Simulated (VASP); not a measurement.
# Gap of ZnS, level by level, part 2 of 5

Which functional reproduces the measured band gap of ZnS, and what does it cost? Left out of this account: 1 further run (bands with local mBJ: VASP's path bands are not those of the converged potential at this level). LASPH is on for some levels and off for others; the table marks which. The start is a cell from a database of measured crystal structures.

VASP 6.6.1, plane waves and PAW; the level of theory is named at each step.

So far, least gap on mesh and path (eV): step 2 (bands, level LDA) 1.88; step 3 (bands, level PBE) 2.11.

The database entry behind the starting cell differs from later determinations by our own check (about 0.1 % short), so it need not match the best structure at ambient conditions.

## (4) Bands with r2SCAN

This step: r2SCAN; plane waves and PAW (Zn, S) (VASP 6.6.1).

r2SCAN adds the kinetic-energy density, costs more than a GGA and is run with LASPH.

INCAR

```
SYSTEM = ZnS
PREC = Accurate
ENCUT = 400
EDIFF = 1E-06
NELM = 100
ISMEAR = 0
SIGMA = 0.02
LREAL = .FALSE.
ALGO = Normal
METAGGA = R2SCAN
LASPH = .TRUE.
NBANDS = 21
LORBIT = 11
LWAVE = .FALSE.
LCHARG = .FALSE.
KPAR = 4
```

POSCAR

```
ZnS
1.0
    0.0000000000      2.7020000000      2.7020000000
    2.7020000000      0.0000000000      2.7020000000
    2.7020000000      2.7020000000      0.0000000000
Zn S
1 1
Direct
    0.2500000000      0.2500000000      0.2500000000
    0.0000000000      0.0000000000      0.0000000000
```

KPOINTS

```
Automatic mesh
0
Gamma
5 5 5
0 0 0
```

KPOINTS_OPT

```
Line mode
16
Line-mode
Reciprocal
  0.00000000   0.00000000   0.00000000 GAMMA
  0.50000000   0.00000000   0.50000000 X

  0.50000000   0.00000000   0.50000000 X
  0.50000000   0.25000000   0.75000000 W

  0.50000000   0.25000000   0.75000000 W
  0.37500000   0.37500000   0.75000000 K

  0.37500000   0.37500000   0.75000000 K
  0.00000000   0.00000000   0.00000000 GAMMA

  0.00000000   0.00000000   0.00000000 GAMMA
  0.50000000   0.50000000   0.50000000 L

  0.50000000   0.50000000   0.50000000 L
  0.62500000   0.25000000   0.62500000 U

  0.62500000   0.25000000   0.62500000 U
  0.50000000   0.25000000   0.75000000 W

  0.50000000   0.25000000   0.75000000 W
  0.50000000   0.50000000   0.50000000 L

  0.50000000   0.50000000   0.50000000 L
  0.37500000   0.37500000   0.75000000 K

  0.62500000   0.25000000   0.62500000 U
  0.50000000   0.00000000   0.50000000 X
```

The projector-augmented-wave data sets are Zn and S (PBE family, release 64).

Launch:

```
$ mpirun -np 4 vasp_std
```

Numbers of over 12 decimals in the logs are rounded to 6 here.

Log:

```text
[banner, memory and clock lines left out]
running    4 mpi-ranks, on    1 nodes
[...]
[... a notice as in an earlier step ...]

 LDA part: xc-table for (None), standard interpolation
 POSCAR, INCAR and KPOINTS ok, starting setup
[...]
entering main loop
       N       E                     dE             d eps       ncg     rms          rms(c)
DAV:   1     0.767696771756E+02    0.76770E+02   -0.67326E+03   428   0.859E+02
DAV:   2    -0.143138677800E+02   -0.91084E+02   -0.82609E+02   450   0.222E+02
DAV:   3    -0.218383868555E+02   -0.75245E+01   -0.74424E+01   485   0.586E+01
DAV:   4    -0.219265682580E+02   -0.88181E-01   -0.88120E-01   485   0.643E+00
[...]
DAV:  14    -0.188505821371E+02   -0.16254E-05   -0.36186E-07   285   0.156E-02    0.322E-03
DAV:  15    -0.188505833940E+02   -0.12570E-05   -0.11572E-07   255   0.620E-03    0.268E-03
DAV:  16    -0.188505833865E+02    0.75365E-08   -0.38439E-08   240   0.296E-03
   1 F= -.18850583E+02 E0= -.18850583E+02  d E =-.108181E-35
 Start KPOINTS_OPT (optional k-point list driver)
k-point batch [1-10\160]
       N       E                     dE             ncg
DAV:   1     0.421197929029E+03   -0.88789E+03      420
DAV:   2    -0.535328207023E+03   -0.95653E+03      460
DAV:   3    -0.616207316758E+03   -0.80879E+02      465
DAV:   4    -0.617075966741E+03   -0.86865E+00      490
DAV:   5    -0.617079977744E+03   -0.40110E-02      503
DAV:   6    -0.617080006719E+03   -0.28976E-04      501
DAV:   7    -0.617080006953E+03   -0.23361E-06      428
[...]
k-point batch [151-160\160]
       N       E                     dE             ncg
DAV:   1     0.278790460551E+03   -0.57553E+04      420
DAV:   2    -0.640396450158E+03   -0.91919E+03      441
DAV:   3    -0.710371586730E+03   -0.69975E+02      529
DAV:   4    -0.711143135879E+03   -0.77155E+00      470
DAV:   5    -0.711146300592E+03   -0.31647E-02      498
DAV:   6    -0.711146325138E+03   -0.24546E-04      485
DAV:   7    -0.711146325365E+03   -0.22697E-06      431
```

The job ended after 2 min (4 MPI ranks of AMD EPYC 7R43, shared host; peak memory 0.49 GiB; 7.8 min of CPU time).

From OUTCAR (step 4):

```text
  Total       -0.2092246     -0.2092246     -0.2092246      0.0000000      0.0000000      0.0000000
  in kB       -8.4964467     -8.4964467     -8.4964467      0.0000000      0.0000000      0.0000000
  external PRESSURE =      -8.4964467 kB  Pullay stress =       0.0000000 kB

 POSITION                                       TOTAL-FORCE (eV/Angst)
 -----------------------------------------------------------------------------------
      1.35100      1.35100      1.35100         0.000000      0.000000      0.000000
      0.00000      0.00000      0.00000        -0.000000     -0.000000     -0.000000
 -----------------------------------------------------------------------------------
    total drift:                               -0.000012     -0.000012     -0.000012

  FREE ENERGIE OF THE ION-ELECTRON SYSTEM (eV)
  ---------------------------------------------------
  free  energy   TOTEN  =       -18.8505833865 eV

  energy  without entropy=      -18.8505833865  energy(sigma->0) =      -18.85058339

[... 2 parts as in an earlier step ...]

[... 1 further part left out ...]
[key lines of the parts left out:]
E-fermi :   2.0102
```

The PAW data sets were made with PBE, which is usual practice but a small mismatch for other functionals.

The electronic bands at the labelled points (eV, zero at the valence-band top; v1 is the highest filled band, c1 the lowest empty one):

```
    point     v4     v3     v2     v1    c1    c2     c3     c4
        Γ  -5.95   0.00   0.00   0.00  2.67  6.90   6.90   6.90
        X  -5.74  -4.62  -2.28  -2.28  3.72  4.48  11.76  12.82
        W  -5.56  -4.64  -2.81  -2.79  6.05  6.60   8.47   8.70
        K  -5.61  -4.68  -3.19  -1.85  4.51  6.44   9.97  10.41
        Γ  -5.95   0.00   0.00   0.00  2.67  6.90   6.90   6.90
        L  -5.76  -5.40  -0.89  -0.89  3.81  7.39   7.39   9.41
        U  -5.61  -4.68  -3.19  -1.85  4.51  6.44   9.97  10.41
        W  -5.56  -4.64  -2.81  -2.79  6.05  6.60   8.47   8.70
        L  -5.76  -5.40  -0.89  -0.89  3.81  7.39   7.39   9.41
        K  -5.61  -4.68  -3.19  -1.85  4.51  6.44   9.97  10.41
jump to U  -5.61  -4.68  -3.19  -1.85  4.51  6.44   9.97  10.41
        X  -5.74  -4.62  -2.28  -2.28  3.72  4.48  11.76  12.82
```

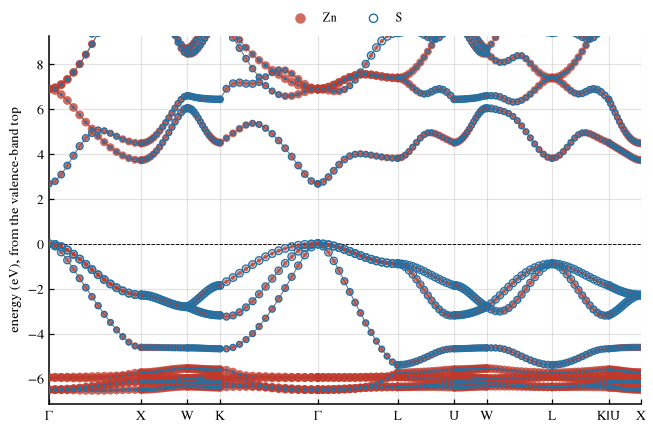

Electronic bands along the path; dots are coloured as in the legend, and their area grows with the weight.

The gap is 2.67 eV, direct at Γ. Against LDA that is +0.79 eV; this run took 5.6 times the core time. The direct gap lies -1.18 eV from the measured 3.85 eV.

## (5) Bands with TB-mBJ

This step: TB-mBJ; plane waves and PAW (Zn, S) (VASP 6.6.1).

TB-mBJ is a local potential fitted to gaps: it costs far less than a hybrid but gives no energy.

Changes to INCAR since step 4:

```diff
@@ -4,3 +4,3 @@
 EDIFF = 1E-06
-NELM = 100
+NELM = 150
 ISMEAR = 0
@@ -9,3 +9,3 @@
 ALGO = Normal
-METAGGA = R2SCAN
+METAGGA = MBJ
 LASPH = .TRUE.
```

POSCAR is that of step 4.

KPOINTS is that of step 4.

KPOINTS_OPT is that of step 4.

Launch:

```
$ mpirun -np 4 vasp_std
```

Log:

```text
[... set-up lines as in an earlier step ...]
 entering main loop
       N       E                     dE             d eps       ncg     rms          rms(c)
DAV:   1     0.222874868987E+03    0.22287E+03   -0.65693E+03   428   0.832E+02
DAV:   2     0.135839639776E+03   -0.87035E+02   -0.78506E+02   445   0.209E+02
DAV:   3     0.128682875351E+03   -0.71568E+01   -0.70708E+01   485   0.561E+01
DAV:   4     0.128598323190E+03   -0.84552E-01   -0.84488E-01   480   0.594E+00
[...]
DAV:  41     0.131374307591E+03   -0.21542E-04   -0.32858E-10   245   0.169E-04    0.507E-04
DAV:  42     0.131374361267E+03    0.53677E-04   -0.44557E-10   255   0.135E-04    0.249E-04
DAV:  43     0.131374361394E+03    0.12682E-06   -0.57350E-10   250   0.185E-04
   1 F= 0.13137436E+03 E0= 0.13137436E+03  d E =-.708787E-25
 Start KPOINTS_OPT (optional k-point list driver)
k-point batch [1-10\160]
       N       E                     dE             ncg
DAV:   1     0.586265776471E+03   -0.72282E+03      420
DAV:   2    -0.361359924448E+03   -0.94763E+03      450
DAV:   3    -0.438291785502E+03   -0.76932E+02      480
DAV:   4    -0.439060439379E+03   -0.76865E+00      480
DAV:   5    -0.439063033661E+03   -0.25943E-02      511
DAV:   6    -0.439063048142E+03   -0.14481E-04      470
DAV:   7    -0.439063048242E+03   -0.99748E-07      420
[...]
k-point batch [151-160\160]
       N       E                     dE             ncg
DAV:   1     0.452564540061E+03   -0.55816E+04      425
DAV:   2    -0.451693138887E+03   -0.90426E+03      441
DAV:   3    -0.520163680527E+03   -0.68471E+02      529
DAV:   4    -0.520888343378E+03   -0.72466E+00      465
DAV:   5    -0.520890895964E+03   -0.25526E-02      508
DAV:   6    -0.520890914194E+03   -0.18231E-04      490
DAV:   7    -0.520890914353E+03   -0.15859E-06      418
```

It took 69 s on 4 MPI ranks; peak memory 0.51 GiB.

From OUTCAR (step 5):

```text
  Total      -92.6718039    -92.6718039    -92.6718039     -0.0000000     -0.0000000      0.0000000
  in kB    -3763.3288463  -3763.3288463  -3763.3288463     -0.0000000     -0.0000000      0.0000000
  external PRESSURE =   -3763.3288463 kB  Pullay stress =       0.0000000 kB

 POSITION                                       TOTAL-FORCE (eV/Angst)
 -----------------------------------------------------------------------------------
      1.35100      1.35100      1.35100        -0.000000     -0.000000     -0.000000
      0.00000      0.00000      0.00000         0.000000      0.000000      0.000000
 -----------------------------------------------------------------------------------
    total drift:                               -0.000437     -0.000437     -0.000437

  FREE ENERGIE OF THE ION-ELECTRON SYSTEM (eV)
  ---------------------------------------------------
  free  energy   TOTEN  =       131.3743613940 eV

  energy  without entropy=      131.3743613940  energy(sigma->0) =      131.37436139

[... 2 parts as in an earlier step ...]

[... 1 further part left out ...]
[key lines of the parts left out:]
E-fermi :   2.4771
```

This functional is a potential without an energy, so its energies, forces and stress mean nothing and are not read.

Electronic bands along the path, in eV, zero at the valence-band top; v1 is the highest filled band, c1 the lowest empty one:

```csv
point,v4,v3,v2,v1,c1,c2,c3,c4
Γ,-5.24,0.00,0.00,0.00,3.70,7.57,7.57,7.57
X,-5.07,-3.99,-2.01,-2.01,4.57,5.30,12.20,13.48
W,-4.92,-4.03,-2.43,-2.42,6.63,7.27,9.09,9.15
K,-4.97,-4.07,-2.76,-1.63,5.31,7.06,10.35,10.83
Γ,-5.24,0.00,0.00,0.00,3.70,7.57,7.57,7.57
L,-5.09,-4.77,-0.78,-0.78,4.73,7.95,7.95,10.13
U,-4.97,-4.07,-2.76,-1.63,5.31,7.06,10.35,10.83
W,-4.92,-4.03,-2.43,-2.42,6.63,7.27,9.09,9.15
L,-5.09,-4.77,-0.78,-0.78,4.73,7.95,7.95,10.13
K,-4.97,-4.07,-2.76,-1.63,5.31,7.06,10.35,10.83
jump to U,-4.97,-4.07,-2.76,-1.63,5.31,7.06,10.35,10.83
X,-5.07,-3.99,-2.01,-2.01,4.57,5.30,12.20,13.48
```

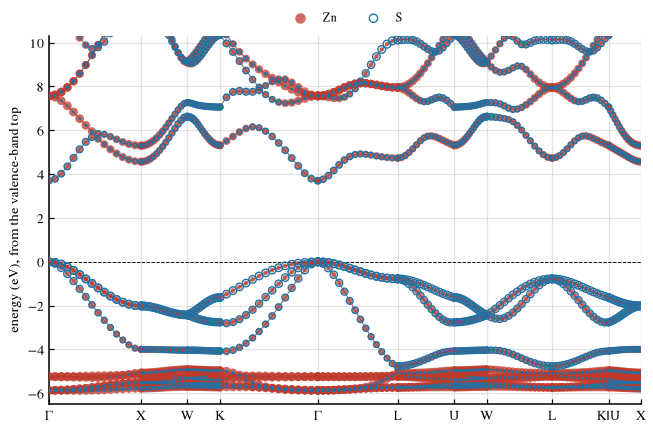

Electronic bands along the path; dots are coloured as in the legend, and their area grows with the weight.

The gap is 3.70 eV, direct at Γ. Against LDA that is +1.82 eV; this run took 3.3 times the core time. The direct gap lies -0.15 eV from the measured 3.85 eV.

## (6) Bands with BLYP

This step: BLYP; plane waves and PAW (Zn, S) (VASP 6.6.1).

BLYP comes from molecular chemistry and underbinds dense solids.

INCAR

```
SYSTEM = ZnS
PREC = Accurate
ENCUT = 400
EDIFF = 1E-06
NELM = 100
ISMEAR = 0
SIGMA = 0.02
LREAL = .FALSE.
ALGO = Normal
GGA = B5
ALDAX = 1
AGGAX = 1
AGGAC = 1
ALDAC = 0
NBANDS = 21
LORBIT = 11
LWAVE = .FALSE.
LCHARG = .FALSE.
KPAR = 4
```

POSCAR is that of step 5.

KPOINTS is that of step 5.

KPOINTS_OPT is that of step 5.

Launch:

```
$ mpirun -np 4 vasp_std
```

Log:

```text
[banner, memory and clock lines left out]
running    4 mpi-ranks, on    1 nodes
[...]
[... a notice as in an earlier step ...]

 LDA part: xc-table for (Slater(with rela. corr.)+VWN5), standard interpolation
 POSCAR, INCAR and KPOINTS ok, starting setup
[...]
entering main loop
       N       E                     dE             d eps       ncg     rms          rms(c)
DAV:   1     0.921357123563E+02    0.92136E+02   -0.66026E+03   428   0.842E+02
DAV:   2     0.140390757159E+01   -0.90732E+02   -0.82324E+02   455   0.218E+02
DAV:   3    -0.619444989460E+01   -0.75984E+01   -0.75138E+01   495   0.582E+01
DAV:   4    -0.628842809424E+01   -0.93978E-01   -0.93904E-01   475   0.653E+00
[...]
DAV:  10    -0.576598304107E+01   -0.32305E-04   -0.60358E-05   500   0.514E-02    0.484E-02
DAV:  11    -0.576600558185E+01   -0.22541E-04   -0.20902E-05   450   0.278E-02    0.190E-02
DAV:  12    -0.576600578890E+01   -0.20705E-06   -0.23665E-07   393   0.460E-03
   1 F= -.57660058E+01 E0= -.57660058E+01  d E =-.475695E-45
 Start KPOINTS_OPT (optional k-point list driver)
k-point batch [1-10\160]
       N       E                     dE             ncg
DAV:   1     0.529324410095E+03   -0.77977E+03      420
DAV:   2    -0.404380315125E+03   -0.93370E+03      450
DAV:   3    -0.483841228456E+03   -0.79461E+02      475
DAV:   4    -0.484738127303E+03   -0.89690E+00      495
DAV:   5    -0.484742846399E+03   -0.47191E-02      498
DAV:   6    -0.484742885853E+03   -0.39453E-04      491
DAV:   7    -0.484742886201E+03   -0.34789E-06      428
[...]
k-point batch [151-160\160]
       N       E                     dE             ncg
DAV:   1     0.393871858338E+03   -0.56403E+04      420
DAV:   2    -0.506311952127E+03   -0.90018E+03      441
DAV:   3    -0.575358140419E+03   -0.69046E+02      537
DAV:   4    -0.576133370462E+03   -0.77523E+00      480
DAV:   5    -0.576136892774E+03   -0.35223E-02      485
DAV:   6    -0.576136923207E+03   -0.30433E-04      500
DAV:   7    -0.576136923520E+03   -0.31274E-06      426
```

Run time: 26 s. Hardware: 4 MPI ranks; peak memory 0.49 GiB.

From OUTCAR (step 6):

```text
  Total        1.3182753      1.3182753      1.3182753     -0.0000000      0.0000000      0.0000000
  in kB       53.5341203     53.5341203     53.5341203     -0.0000000      0.0000000      0.0000000
  external PRESSURE =      53.5341203 kB  Pullay stress =       0.0000000 kB

 POSITION                                       TOTAL-FORCE (eV/Angst)
 -----------------------------------------------------------------------------------
      1.35100      1.35100      1.35100        -0.000000      0.000000      0.000000
      0.00000      0.00000      0.00000         0.000000     -0.000000     -0.000000
 -----------------------------------------------------------------------------------
    total drift:                               -0.000000     -0.000000     -0.000000

  FREE ENERGIE OF THE ION-ELECTRON SYSTEM (eV)
  ---------------------------------------------------
  free  energy   TOTEN  =        -5.7660057889 eV

  energy  without entropy=       -5.7660057889  energy(sigma->0) =       -5.76600579

[... 2 parts as in an earlier step ...]

[... 1 further part left out ...]
[key lines of the parts left out:]
E-fermi :   2.6840
```

At this level the cell is under a pressure of 5.4 GPa, so at these settings it is away from equilibrium.

The electronic bands at the labelled points (eV, zero at the valence-band top; v1 is the highest filled band, c1 the lowest empty one):

```
    point     v4     v3     v2     v1    c1    c2     c3     c4
        Γ  -5.96   0.00   0.00   0.00  2.12  6.44   6.44   6.44
        X  -5.73  -4.58  -2.19  -2.19  3.56  4.12  11.02  11.96
        W  -5.56  -4.59  -2.69  -2.68  5.84  5.99   7.93   8.38
        K  -5.61  -4.61  -3.06  -1.78  4.22  6.01   9.50   9.82
        Γ  -5.96   0.00   0.00   0.00  2.12  6.44   6.44   6.44
        L  -5.75  -5.24  -0.86  -0.86  3.32  7.00   7.00   9.01
        U  -5.61  -4.61  -3.06  -1.78  4.22  6.01   9.50   9.82
        W  -5.56  -4.59  -2.69  -2.68  5.84  5.99   7.93   8.38
        L  -5.75  -5.24  -0.86  -0.86  3.32  7.00   7.00   9.01
        K  -5.61  -4.61  -3.06  -1.78  4.22  6.01   9.50   9.82
jump to U  -5.61  -4.61  -3.06  -1.78  4.22  6.01   9.50   9.82
        X  -5.73  -4.58  -2.19  -2.19  3.56  4.12  11.02  11.96
```

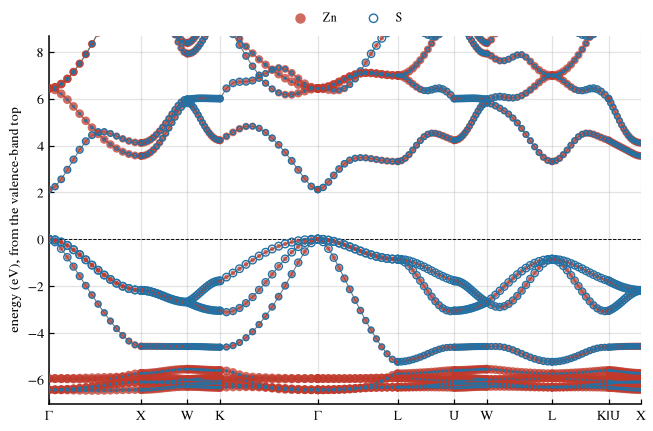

Electronic bands along the path; dots are coloured as in the legend, and their area grows with the weight.

The gap is 2.12 eV, direct at Γ. Against LDA that is +0.24 eV; this run took 1.2 times the core time. The direct gap lies -1.73 eV from the measured 3.85 eV.

## (7) Starting orbitals for the hybrid

This step: PBE; plane waves and PAW (Zn, S) (VASP 6.6.1).

A hybrid converges badly from random orbitals, so a cheap semilocal run writes a WAVECAR on the same mesh first.

INCAR

```
SYSTEM = ZnS
PREC = Accurate
ENCUT = 400
EDIFF = 1E-05
NELM = 100
ISMEAR = 0
SIGMA = 0.02
LREAL = .FALSE.
ALGO = Normal
GGA = PE
NBANDS = 15
LORBIT = 11
LWAVE = .TRUE.
LCHARG = .FALSE.
KPAR = 4
```

POSCAR is that of step 6.

KPOINTS is that of step 6.

Launch:

```
$ mpirun -np 4 vasp_std
```

Log:

```text
[... set-up lines as in an earlier step ...]
 entering main loop
       N       E                     dE             d eps       ncg     rms          rms(c)
DAV:   1     0.725576226232E+02    0.72558E+02   -0.73143E+03   300   0.119E+03
DAV:   2    -0.274024190084E+01   -0.75298E+02   -0.71919E+02   328   0.232E+02
DAV:   3    -0.722567495536E+01   -0.44854E+01   -0.44633E+01   384   0.565E+01
DAV:   4    -0.726556826156E+01   -0.39893E-01   -0.39887E-01   335   0.562E+00
DAV:   5    -0.726606200307E+01   -0.49374E-03   -0.49373E-03   433   0.607E-01    0.684E+00
DAV:   6    -0.685329027458E+01    0.41277E+00   -0.78622E-01   434   0.320E+01    0.532E+00
DAV:   7    -0.683313146560E+01    0.20159E-01   -0.27231E-01   321   0.485E+00    0.274E+00
DAV:   8    -0.683265060413E+01    0.48086E-03   -0.56382E-03   366   0.873E-01    0.761E-01
DAV:   9    -0.683292182768E+01   -0.27122E-03   -0.13267E-03   335   0.301E-01    0.965E-02
DAV:  10    -0.683308855405E+01   -0.16673E-03   -0.19573E-04   336   0.134E-01    0.443E-02
DAV:  11    -0.683308739458E+01    0.11595E-05   -0.30765E-05   356   0.780E-02
   1 F= -.68330874E+01 E0= -.68330874E+01  d E =-.259104E-29
 writing wavefunctions
```

Elapsed: 3.4 s, on 4 MPI ranks; peak memory 0.44 GiB.

Parts of OUTCAR (step 7):

```text
   k-points           NKPTS =     10   k-points in BZ     NKDIM =     10   number of bands    NBANDS=     15

   NELECT =      18.0000    total number of electrons

 E-fermi :   2.2703

 k-point     1 :       0.0000    0.0000    0.0000
  band No.  band energies     occupation
    ...
      5      -3.7305      2.00000
      6      -3.7305      2.00000
      7       2.1155      2.00000
      8       2.1155      2.00000
      9       2.1155      2.00000
     10       4.2242      0.00000
     11       8.5053      0.00000
     12       8.5053      0.00000
     13       8.5053      0.00000
     14      13.8744      0.00000
    ...

  Total        0.3893143      0.3893143      0.3893143      0.0000000      0.0000000      0.0000000
  in kB       15.8097457     15.8097457     15.8097457      0.0000000      0.0000000      0.0000000
  external PRESSURE =      15.8097457 kB  Pullay stress =       0.0000000 kB

 POSITION                                       TOTAL-FORCE (eV/Angst)
 -----------------------------------------------------------------------------------
      1.35100      1.35100      1.35100        -0.000000     -0.000000     -0.000000
      0.00000      0.00000      0.00000         0.000000      0.000000      0.000000
 -----------------------------------------------------------------------------------
    total drift:                               -0.000001     -0.000001     -0.000001

  FREE ENERGIE OF THE ION-ELECTRON SYSTEM (eV)
  ---------------------------------------------------
  free  energy   TOTEN  =        -6.8330873946 eV

  energy  without entropy=       -6.8330873946  energy(sigma->0) =       -6.83308739

[... 8 parts as in an earlier step ...]

[... 8 further parts left out ...]
```

The gap is read on the k-mesh alone, so it is an upper bound where the band edges lie off the mesh.

A gap read on the k-mesh alone can miss the band edges.

Numbers from this step:

```yaml
scf_cycles: 11
bands: 15
free_energy_toten: -6.833 eV
fermi_energy: 2.270 eV
pressure: 1.581 GPa
gap_on_the_k_mesh: 2.109 eV
least_direct_gap_on_the_k_mesh: 2.109 eV
```

[end of part 2 of 5]

[Lines on the potential files, build, host, timing and source positions are cut from VASP's logs without a mark.]

[Logs are printed without paths, hosts, clocks, repeated set-up lines and the standing remarks that a program may print on its own settings, such as how far it seeks lower states.]

[Hosts, paths, dates, database ids (printed as entryN), source tags and the programs' standing remarks are cut or masked in the printed files.]

[A measured line is paired with the nearest computed mode of its activity, which favours agreement.]

[In band tables of VASP the shares of atoms and orbitals are scaled to a sum of 1 inside the atoms' spheres.]
